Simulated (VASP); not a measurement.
**SnS: what each functional gives, and what it costs**

Which functional reproduces the measured band gap of SnS, and what does it cost? The levels: LDA, PBEsol, PBE, TB-mBJ, AM05, HSE06, B3LYP, PBE + SOC and TB-mBJ + SOC. LASPH is on for some levels and off for others; the table marks which. The start is a cell from a database of measured crystal structures.

Program: VASP 6.6.1. Level of theory: LDA; plane waves and PAW (Sn_d, S), in the first sound run; inputs show where later runs differ. Results are calculated unless marked as measured.

Experimental background.

For SnS, orthorhombic (GeS-type, Pnma) (exfoliated Bridgman single crystal, 300 K), “Linear dichroism of the optical properties of SnS and SnSe van der Waals crystals” (2024, arxiv:2409.17412) gives, by optical absorption: band gap (fundamental indirect gap at room temperature) 1.09 eV [room-temperature indirect absorption onset from Tauc extrapolation; 1.16 eV at 20 K].

Report form: the programs' logs are mostly left out.

### 1. Set-up

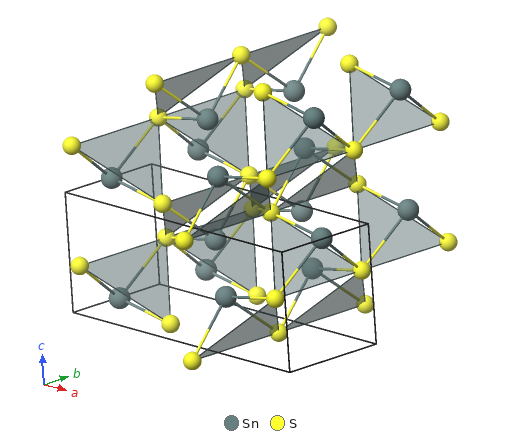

The starting structure, seen from a free direction (tin teal, sulfur yellow). 1×2×2 cells are drawn. Some periodic images of atoms are drawn too.

Structure file:

```xyz
8
Lattice="11.2000 0.0000 0.0000 0.0000 3.9870 0.0000 0.0000 0.0000 4.3340" Properties=species:S:1:pos:R:3 pbc="T T T"
Sn    1.3373    0.9968    0.5192
Sn    4.2627    2.9903    2.6862
Sn    6.9373    0.9968    1.6478
Sn    9.8627    2.9903    3.8148
S     9.5290    0.9968    2.0773
S     7.2710    2.9903    4.2443
S     3.9290    0.9968    0.0897
S     1.6710    2.9903    2.2567
```

### 2. Bands with LDA, k 2×4×3

The mesh alone shows little of the dispersion and can miss band extrema, so KPOINTS_OPT adds a path through the symmetry points after the self-consistent cycle. LDA, the lowest rung, knows the local density alone.

The input, INCAR:

```
SYSTEM = SnS
PREC = Accurate
ENCUT = 400
EDIFF = 1E-06
NELM = 100
ISMEAR = 0
SIGMA = 0.02
LREAL = .FALSE.
ALGO = Normal
GGA = CA
NBANDS = 61
LORBIT = 11
LWAVE = .FALSE.
LCHARG = .FALSE.
KPAR = 2
NCORE = 4
```

The input, POSCAR:

```
SnS
1.0
   11.2000000000      0.0000000000      0.0000000000
    0.0000000000      3.9870000000      0.0000000000
    0.0000000000      0.0000000000      4.3340000000
Sn S
4 4
Direct
    0.1194000000      0.2500000000      0.1198000000
    0.3806000000      0.7500000000      0.6198000000
    0.6194000000      0.2500000000      0.3802000000
    0.8806000000      0.7500000000      0.8802000000
    0.8508000000      0.2500000000      0.4793000000
    0.6492000000      0.7500000000      0.9793000000
    0.3508000000      0.2500000000      0.0207000000
    0.1492000000      0.7500000000      0.5207000000
```

The input, KPOINTS:

```
Automatic mesh
0
Gamma
2 4 3
0 0 0
```

The input, KPOINTS_OPT:

```
Line mode
12
Line-mode
Reciprocal
  0.00000000   0.00000000   0.00000000 GAMMA
  0.00000000   0.50000000   0.00000000 X

  0.00000000   0.50000000   0.00000000 X
  0.00000000   0.50000000   0.50000000 S

  0.00000000   0.50000000   0.50000000 S
  0.00000000   0.00000000   0.50000000 Y

  0.00000000   0.00000000   0.50000000 Y
  0.00000000   0.00000000   0.00000000 GAMMA

  0.00000000   0.00000000   0.00000000 GAMMA
  0.50000000   0.00000000   0.00000000 Z

  0.50000000   0.00000000   0.00000000 Z
  0.50000000   0.50000000   0.00000000 U

  0.50000000   0.50000000   0.00000000 U
  0.50000000   0.50000000   0.50000000 R

  0.50000000   0.50000000   0.50000000 R
  0.50000000   0.00000000   0.50000000 T

  0.50000000   0.00000000   0.50000000 T
  0.50000000   0.00000000   0.00000000 Z

  0.00000000   0.00000000   0.50000000 Y
  0.50000000   0.00000000   0.50000000 T

  0.50000000   0.50000000   0.00000000 U
  0.00000000   0.50000000   0.00000000 X

  0.00000000   0.50000000   0.50000000 S
  0.50000000   0.50000000   0.50000000 R
```

Potentials, in the order of the species: Sn_d and S (PBE family, release 64).

Run with:

```sh
> mpirun -np 8 vasp_std
```

Run time: 70 s. Hardware: 8 MPI ranks of AMD EPYC 9R45, shared host; peak memory 1.3 GiB.

Spin-orbit coupling is off here; with elements this heavy it splits and shifts levels by tenths of an eV or more. The PAW data sets were made with PBE, though LDA sets exist; this is a small mismatch. At this level the cell is under a tension of 2.3 GPa, so at these settings it is away from equilibrium.

Numbers from this step:

```yaml
scf_cycles: 13
electrons: 80
bands: 61
irreducible_k_points: 12
symmetry_operations: 8
free_energy_toten: -40.68 eV
fermi_energy: 5.943 eV
pressure: -2.292 GPa
metallic: no
least_gap_on_mesh_and_path: 0.7203 eV
least_direct_gap_on_mesh_and_path: 0.8524 eV
valence_top_at_k: 0, 0, 0.4545
conduction_bottom_at_k: 0, 0.3182, 0
least_direct_gap_at_k: 0, 0.3182, 0
```

The electronic bands at the labelled points (eV, zero at the valence-band top; v1 is the highest filled band, c1 the lowest empty one):

```tsv
point	v4	v3	v2	v1	c1	c2	c3	c4
Γ	-1.85	-1.18	-0.75	-0.51	0.85	2.87	2.90	2.96
X	-1.01	-1.01	-0.92	-0.92	1.21	1.21	1.60	1.60
S	-2.39	-2.39	-1.44	-1.44	2.75	2.75	2.97	2.97
Y	-0.97	-0.97	-0.12	-0.12	1.42	1.42	1.93	1.93
Γ	-1.85	-1.18	-0.75	-0.51	0.85	2.87	2.90	2.96
Z	-2.07	-2.07	-0.59	-0.59	2.60	2.60	2.64	2.64
U	-1.09	-1.09	-1.09	-1.09	1.59	1.59	1.59	1.59
R	-1.63	-1.63	-1.63	-1.63	2.60	2.60	2.60	2.60
T	-0.75	-0.75	-0.07	-0.07	1.38	1.38	1.87	1.87
Z	-2.07	-2.07	-0.59	-0.59	2.60	2.60	2.64	2.64
jump to Y	-0.97	-0.97	-0.12	-0.12	1.42	1.42	1.93	1.93
T	-0.75	-0.75	-0.07	-0.07	1.38	1.38	1.87	1.87
jump to U	-1.09	-1.09	-1.09	-1.09	1.59	1.59	1.59	1.59
X	-1.01	-1.01	-0.92	-0.92	1.21	1.21	1.60	1.60
jump to S	-2.39	-2.39	-1.44	-1.44	2.75	2.75	2.97	2.97
R	-1.63	-1.63	-1.63	-1.63	2.60	2.60	2.60	2.60
```

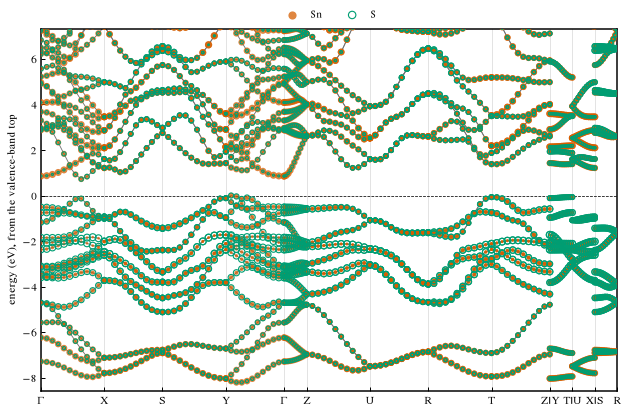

Electronic bands along the path; dots are coloured as in the legend, and their area grows with the weight.

Force by atom:

```tsv
atom	x (eV/Å)	y (eV/Å)	z (eV/Å)	size
Sn1	0.009	0.000	0.052	0.053
Sn2	-0.009	0.000	0.052	0.053
Sn3	0.009	0.000	-0.052	0.053
Sn4	-0.009	0.000	-0.052	0.053
S5	0.121	0.000	0.046	0.130
S6	-0.121	0.000	0.046	0.130
S7	0.121	0.000	-0.046	0.130
S8	-0.121	0.000	-0.046	0.130
```

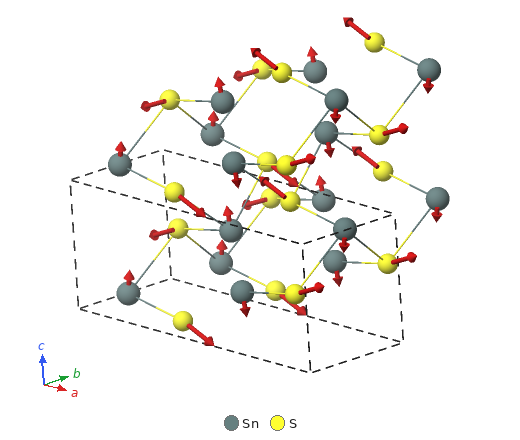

Force as arrows, the longest 0.130 eV/Å. 1×2×2 cells are drawn.

The gap is 0.72 eV, indirect.

### 3. Bands with PBEsol, k 2×4×3

This step: PBEsol; plane waves and PAW (Sn_d, S) (VASP 6.6.1).

PBEsol restores the gradient expansion of exchange and is tuned for the cells of solids.

INCAR, as its differences from that of step 2:

```diff
@@ -9,3 +9,3 @@
 ALGO = Normal
-GGA = CA
+GGA = PS
 NBANDS = 61
```

POSCAR is that of step 2.

KPOINTS is that of step 2.

KPOINTS_OPT is that of step 2.

Run with:

```sh
> mpirun -np 8 vasp_std
```

Run time: 71 s. Hardware: 8 MPI ranks; peak memory 1.4 GiB.

The PAW data sets were made with PBE, which is usual practice but a small mismatch for other functionals.

Numbers from this step:

- free energy (TOTEN): -38.39 eV
- Fermi energy: 6.158 eV
- pressure: -0.9029 GPa
- least gap on mesh and path: 0.7085 eV
- least direct gap on mesh and path: 0.8453 eV

The electronic bands at the labelled points (eV, zero at the valence-band top; v1 is the highest filled band, c1 the lowest empty one):

```tsv
point	v4	v3	v2	v1	c1	c2	c3	c4
Γ	-1.91	-1.20	-0.79	-0.53	0.86	2.83	2.87	2.97
X	-1.04	-1.04	-0.94	-0.94	1.19	1.19	1.61	1.61
S	-2.42	-2.42	-1.47	-1.47	2.75	2.75	2.95	2.95
Y	-1.00	-1.00	-0.12	-0.12	1.43	1.43	1.93	1.93
Γ	-1.91	-1.20	-0.79	-0.53	0.86	2.83	2.87	2.97
Z	-2.13	-2.13	-0.62	-0.62	2.57	2.57	2.64	2.64
U	-1.11	-1.11	-1.11	-1.11	1.58	1.58	1.58	1.58
R	-1.66	-1.66	-1.66	-1.66	2.58	2.58	2.58	2.58
T	-0.78	-0.78	-0.07	-0.07	1.38	1.38	1.87	1.87
Z	-2.13	-2.13	-0.62	-0.62	2.57	2.57	2.64	2.64
jump to Y	-1.00	-1.00	-0.12	-0.12	1.43	1.43	1.93	1.93
T	-0.78	-0.78	-0.07	-0.07	1.38	1.38	1.87	1.87
jump to U	-1.11	-1.11	-1.11	-1.11	1.58	1.58	1.58	1.58
X	-1.04	-1.04	-0.94	-0.94	1.19	1.19	1.61	1.61
jump to S	-2.42	-2.42	-1.47	-1.47	2.75	2.75	2.95	2.95
R	-1.66	-1.66	-1.66	-1.66	2.58	2.58	2.58	2.58
```

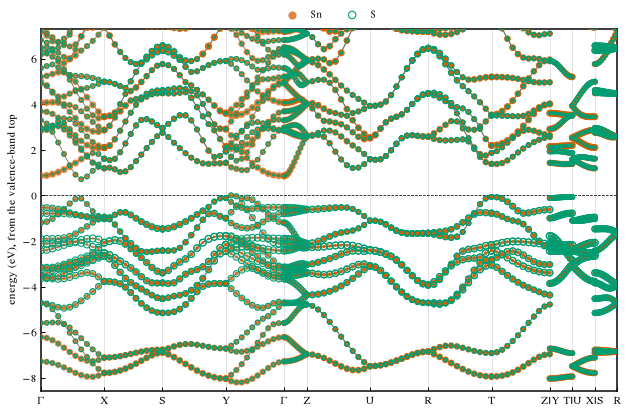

Electronic bands along the path; dots are coloured as in the legend, and their area grows with the weight.

Force by atom:

```tsv
atom	x (eV/Å)	y (eV/Å)	z (eV/Å)	size
Sn1	-0.055	0.000	-0.004	0.055
Sn2	0.055	0.000	-0.004	0.055
Sn3	-0.055	0.000	0.004	0.055
Sn4	0.055	0.000	0.004	0.055
S5	0.159	0.000	-0.002	0.159
S6	-0.159	0.000	-0.002	0.159
S7	0.159	0.000	0.002	0.159
S8	-0.159	0.000	0.002	0.159
```

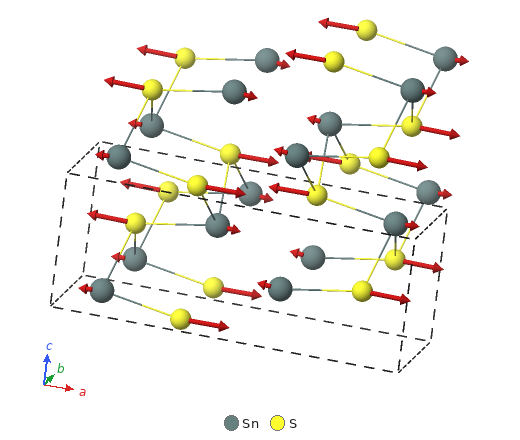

Force as arrows, the longest 0.159 eV/Å. 1×2×2 cells are drawn.

The gap is 0.71 eV, indirect. Against LDA that is -0.01 eV; the cost is about the same.

### 4. Bands with PBE, k 2×4×3

This step: PBE; plane waves and PAW (Sn_d, S) (VASP 6.6.1).

PBE, the usual starting point, adds the gradient of the density.

INCAR, as its differences from that of step 3:

```diff
@@ -9,3 +9,3 @@
 ALGO = Normal
-GGA = PS
+GGA = PE
 NBANDS = 61
```

POSCAR is that of step 3.

KPOINTS is that of step 3.

KPOINTS_OPT is that of step 3.

Run with:

```sh
> mpirun -np 8 vasp_std
```

Wall time 67 s (8 MPI ranks); peak memory 1.4 GiB.

At this level the cell is under a pressure of 2.2 GPa, so at these settings it is away from equilibrium.

Electronic bands along the path, in eV, zero at the valence-band top; v1 is the highest filled band, c1 the lowest empty one:

```tsv
point	v4	v3	v2	v1	c1	c2	c3	c4
Γ	-1.94	-1.21	-0.81	-0.55	0.91	2.91	2.95	3.02
X	-1.04	-1.04	-0.95	-0.95	1.25	1.25	1.65	1.65
S	-2.42	-2.42	-1.48	-1.48	2.79	2.79	2.97	2.97
Y	-0.99	-0.99	-0.11	-0.11	1.48	1.48	1.97	1.97
Γ	-1.94	-1.21	-0.81	-0.55	0.91	2.91	2.95	3.02
Z	-2.15	-2.15	-0.64	-0.64	2.63	2.63	2.69	2.69
U	-1.10	-1.10	-1.10	-1.10	1.63	1.63	1.63	1.63
R	-1.68	-1.68	-1.68	-1.68	2.63	2.63	2.63	2.63
T	-0.79	-0.79	-0.07	-0.07	1.43	1.43	1.92	1.92
Z	-2.15	-2.15	-0.64	-0.64	2.63	2.63	2.69	2.69
jump to Y	-0.99	-0.99	-0.11	-0.11	1.48	1.48	1.97	1.97
T	-0.79	-0.79	-0.07	-0.07	1.43	1.43	1.92	1.92
jump to U	-1.10	-1.10	-1.10	-1.10	1.63	1.63	1.63	1.63
X	-1.04	-1.04	-0.95	-0.95	1.25	1.25	1.65	1.65
jump to S	-2.42	-2.42	-1.48	-1.48	2.79	2.79	2.97	2.97
R	-1.68	-1.68	-1.68	-1.68	2.63	2.63	2.63	2.63
```

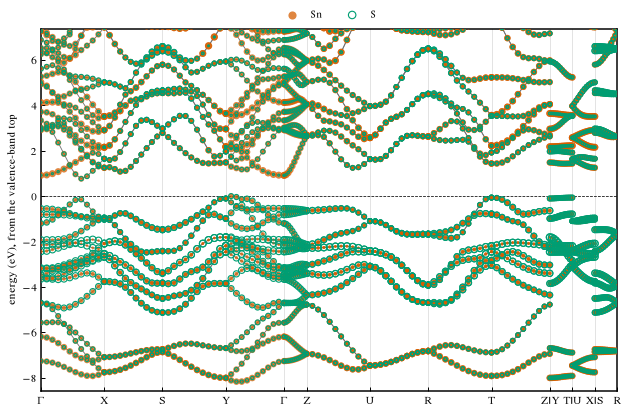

Electronic bands along the path; dots are coloured as in the legend, and their area grows with the weight.

The gap is 0.77 eV, indirect. Against LDA that is +0.05 eV; the cost is about the same.

### 5. Bands with TB-mBJ, k 2×4×3

This step: TB-mBJ; plane waves and PAW (Sn_d, S) (VASP 6.6.1).

TB-mBJ is a local potential fitted to gaps: it costs far less than a hybrid but gives no energy.

INCAR, as its differences from that of step 4:

```diff
@@ -4,3 +4,3 @@
 EDIFF = 1E-06
-NELM = 100
+NELM = 150
 ISMEAR = 0
@@ -9,3 +9,4 @@
 ALGO = Normal
-GGA = PE
+METAGGA = MBJ
+LASPH = .TRUE.
 NBANDS = 61
```

POSCAR is that of step 4.

KPOINTS is that of step 4.

KPOINTS_OPT is that of step 4.

Run with:

```sh
> mpirun -np 8 vasp_std
```

Run time: 2 min. Hardware: 8 MPI ranks; peak memory 1.4 GiB.

This functional is a potential without an energy, so its energies, forces and stress mean nothing and are not read.

Electronic bands along the path, in eV, zero at the valence-band top; v1 is the highest filled band, c1 the lowest empty one:

```tsv
point	v4	v3	v2	v1	c1	c2	c3	c4
Γ	-2.31	-1.31	-1.03	-0.71	1.23	3.26	3.31	3.33
X	-1.06	-1.06	-1.05	-1.05	1.57	1.57	1.90	1.90
S	-2.53	-2.53	-1.64	-1.64	3.02	3.02	3.11	3.11
Y	-1.06	-1.06	-0.07	-0.07	1.80	1.80	2.22	2.22
Γ	-2.31	-1.31	-1.03	-0.71	1.23	3.26	3.31	3.33
Z	-2.50	-2.50	-0.81	-0.81	2.85	2.85	3.06	3.06
U	-1.14	-1.14	-1.14	-1.14	1.89	1.89	1.89	1.89
R	-1.86	-1.86	-1.86	-1.86	2.88	2.88	2.88	2.88
T	-0.95	-0.95	-0.07	-0.07	1.76	1.76	2.24	2.24
Z	-2.50	-2.50	-0.81	-0.81	2.85	2.85	3.06	3.06
jump to Y	-1.06	-1.06	-0.07	-0.07	1.80	1.80	2.22	2.22
T	-0.95	-0.95	-0.07	-0.07	1.76	1.76	2.24	2.24
jump to U	-1.14	-1.14	-1.14	-1.14	1.89	1.89	1.89	1.89
X	-1.06	-1.06	-1.05	-1.05	1.57	1.57	1.90	1.90
jump to S	-2.53	-2.53	-1.64	-1.64	3.02	3.02	3.11	3.11
R	-1.86	-1.86	-1.86	-1.86	2.88	2.88	2.88	2.88
```

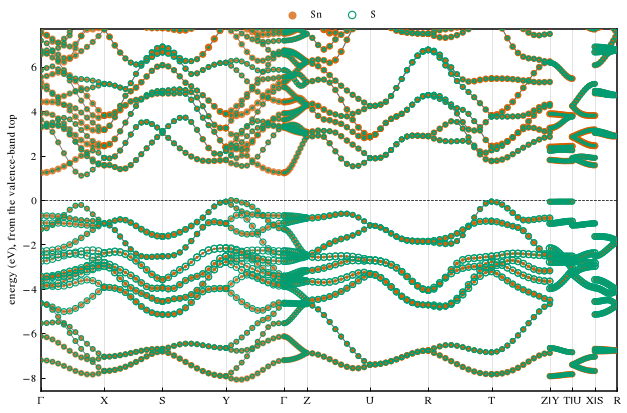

Electronic bands along the path; dots are coloured as in the legend, and their area grows with the weight.

The gap is 1.09 eV, indirect. Against LDA that is +0.37 eV; this run took 1.7 times the core time.

### 6. Bands with AM05, k 2×4×3

This step: AM05; plane waves and PAW (Sn_d, S) (VASP 6.6.1).

AM05 is built from the electron gas and the surface model, and does well on lattice constants.

INCAR, as its differences from that of step 5:

```diff
@@ -4,3 +4,3 @@
 EDIFF = 1E-06
-NELM = 150
+NELM = 100
 ISMEAR = 0
@@ -9,4 +9,3 @@
 ALGO = Normal
-METAGGA = MBJ
-LASPH = .TRUE.
+GGA = AM
 NBANDS = 61
```

POSCAR is that of step 5.

KPOINTS is that of step 5.

KPOINTS_OPT is that of step 5.

Run with:

```sh
> mpirun -np 8 vasp_std
```

Wall time 72 s (8 MPI ranks); peak memory 1.4 GiB.

Electronic bands along the path, in eV, zero at the valence-band top; v1 is the highest filled band, c1 the lowest empty one:

```tsv
point	v4	v3	v2	v1	c1	c2	c3	c4
Γ	-1.91	-1.20	-0.79	-0.54	0.88	2.87	2.91	2.99
X	-1.03	-1.03	-0.94	-0.94	1.22	1.22	1.63	1.63
S	-2.42	-2.42	-1.47	-1.47	2.77	2.77	2.96	2.96
Y	-0.99	-0.99	-0.11	-0.11	1.46	1.46	1.96	1.96
Γ	-1.91	-1.20	-0.79	-0.54	0.88	2.87	2.91	2.99
Z	-2.13	-2.13	-0.62	-0.62	2.60	2.60	2.66	2.66
U	-1.10	-1.10	-1.10	-1.10	1.60	1.60	1.60	1.60
R	-1.66	-1.66	-1.66	-1.66	2.60	2.60	2.60	2.60
T	-0.78	-0.78	-0.07	-0.07	1.41	1.41	1.90	1.90
Z	-2.13	-2.13	-0.62	-0.62	2.60	2.60	2.66	2.66
jump to Y	-0.99	-0.99	-0.11	-0.11	1.46	1.46	1.96	1.96
T	-0.78	-0.78	-0.07	-0.07	1.41	1.41	1.90	1.90
jump to U	-1.10	-1.10	-1.10	-1.10	1.60	1.60	1.60	1.60
X	-1.03	-1.03	-0.94	-0.94	1.22	1.22	1.63	1.63
jump to S	-2.42	-2.42	-1.47	-1.47	2.77	2.77	2.96	2.96
R	-1.66	-1.66	-1.66	-1.66	2.60	2.60	2.60	2.60
```

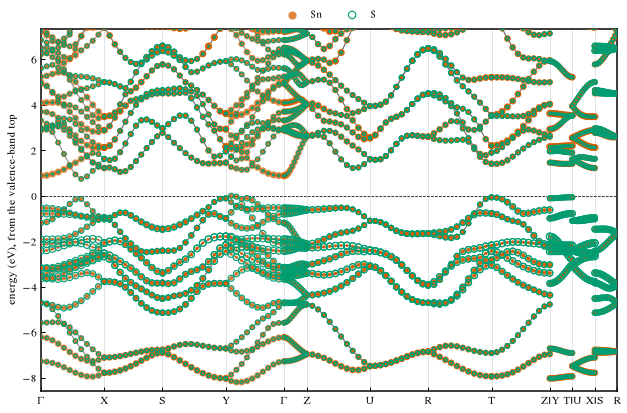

Electronic bands along the path; dots are coloured as in the legend, and their area grows with the weight.

The gap is 0.74 eV, indirect. Against LDA that is +0.02 eV; the cost is about the same.

### 7. Starting orbitals for the hybrid

This step: PBE; plane waves and PAW (Sn_d, S) (VASP 6.6.1).

A hybrid converges badly from random orbitals, so a cheap semilocal run writes a WAVECAR on the same mesh first.

The input, INCAR:

```
SYSTEM = SnS
PREC = Accurate
ENCUT = 400
EDIFF = 1E-05
NELM = 100
ISMEAR = 0
SIGMA = 0.02
LREAL = .FALSE.
ALGO = Normal
GGA = PE
NBANDS = 49
LORBIT = 11
LWAVE = .TRUE.
LCHARG = .FALSE.
KPAR = 2
NCORE = 4
```

POSCAR is that of step 6.

KPOINTS is that of step 6.

Run with:

```sh
> mpirun -np 8 vasp_std
```

The job ended after 6.2 s (8 MPI ranks; peak memory 1.2 GiB; 45 s of CPU time).

The gap is read on the k-mesh alone, so it is an upper bound where the band edges lie off the mesh.

A gap read on the k-mesh alone can miss the band edges.

This step gave:

```yaml
scf_cycles: 12
bands: 49
free_energy_toten: -35.43 eV
fermi_energy: 6.278 eV
pressure: 2.198 GPa
valence_top_at_k: 0, 0, 0.3333
conduction_bottom_at_k: 0, 0, 0
least_direct_gap_at_k: 0, 0, 0.3333
gap_on_the_k_mesh: 1.033 eV
least_direct_gap_on_the_k_mesh: 1.280 eV
```

Force by atom:

```tsv
atom	x (eV/Å)	y (eV/Å)	z (eV/Å)	size
Sn1	-0.124	0.000	-0.052	0.134
Sn2	0.124	0.000	-0.052	0.134
Sn3	-0.124	0.000	0.052	0.134
Sn4	0.124	0.000	0.052	0.134
S5	0.192	0.000	-0.047	0.197
S6	-0.192	0.000	-0.047	0.197
S7	0.192	0.000	0.047	0.197
S8	-0.192	0.000	0.047	0.197
```

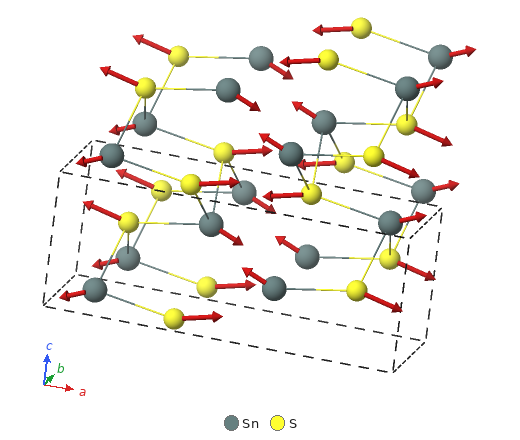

Force as arrows, the longest 0.197 eV/Å. 1×2×2 cells are drawn.

(Continued in part 2 of 2.)

[Lines on the potential files, build, host, timing and source positions are cut from VASP's logs without a mark.]

[Logs are printed without paths, hosts, clocks, repeated set-up lines and the standing remarks that a program may print on its own settings, such as how far it seeks lower states.]

[Hosts, paths, dates, database ids (printed as entryN), source tags and the programs' standing remarks are cut or masked in the printed files.]

[A measured line is paired with the nearest computed mode of its activity, which favours agreement.]

[In band tables of VASP the shares of atoms and orbitals are scaled to a sum of 1 inside the atoms' spheres.]
